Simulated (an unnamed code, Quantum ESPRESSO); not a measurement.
The system is BiSe, space group Fm-3m.

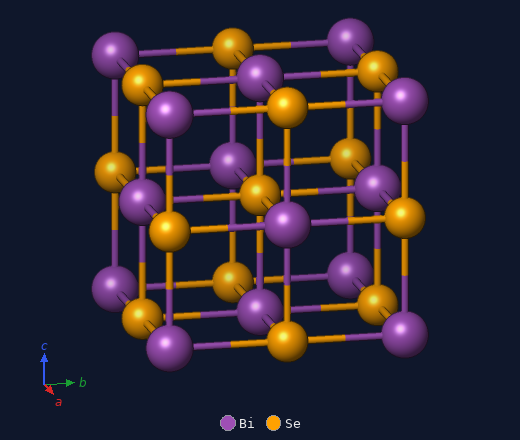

The structure (bismuth purple, selenium orange). Some periodic images of atoms are drawn too.

```
Bi Se
1.0
    -3.03114    0.00000    3.03114
     0.00000    3.03114    3.03114
    -3.03114    3.03114    0.00000
Bi Se
1 1
Cartesian
  0.0000 0.0000 0.0000
  -3.0311 3.0311 3.0311
```

Level of theory: DFT PBEsol, scalar-relativistic, plane waves, PAW, in the unnamed code. Run with cutoff 420 eV, 10×10×10 k-mesh, cold occupations, smearing width 0.27211 eV.

No LO-TO term; unit eigenvectors of the mass-weighted matrix.

**Question.** Give the vibrational modes at Γ at this level of theory.

2 atoms give 6 modes, of which three are translations at zero and 3 are optical. In the optical mode the centre of mass rests, so Se takes the share M(Bi)/(M(Se) + M(Bi)) = 73 % of the kinetic energy. The highest mode in this list at Γ lies at 107.1 cm⁻¹.

Modes at Γ, with each element's share of the kinetic energy:

| mode | frequency (cm⁻¹) | symmetry | Bi % | Se % |
| --- | --- | --- | --- | --- |
| 1 | 0.0 | T1u | 73 | 27 |
| 2 | 0.0 | T1u | 73 | 27 |
| 3 | 0.0 | T1u | 73 | 27 |
| 4 | 107.1 | T1u | 27 | 73 |
| 5 | 107.1 | T1u | 27 | 73 |
| 6 | 107.1 | T1u | 27 | 73 |

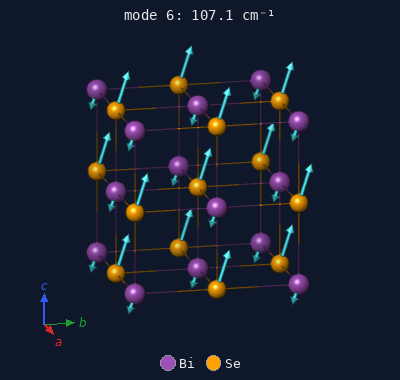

Displacement patterns of mode 6 at Γ; arrows are exaggerated.

The run (unnamed code, DFPT phonons, PBEsol, BiSe, 2 atoms, k-mesh 10×10×10, cutoff 420 eV) took 8.4 s on 4 threads of Arm Neoverse V2, shared host.

[Host names and launcher messages were left out of these logs when they were recorded.]

[Logs are printed without paths, hosts, clocks, repeated set-up lines and the standing remarks that a program may print on its own settings, such as how far it seeks lower states.]

[Hosts, paths, dates, database ids (printed as entryN), source tags and the programs' standing remarks are cut or masked in the printed files.]

[This study's Quantum ESPRESSO runs used version 7.5.]
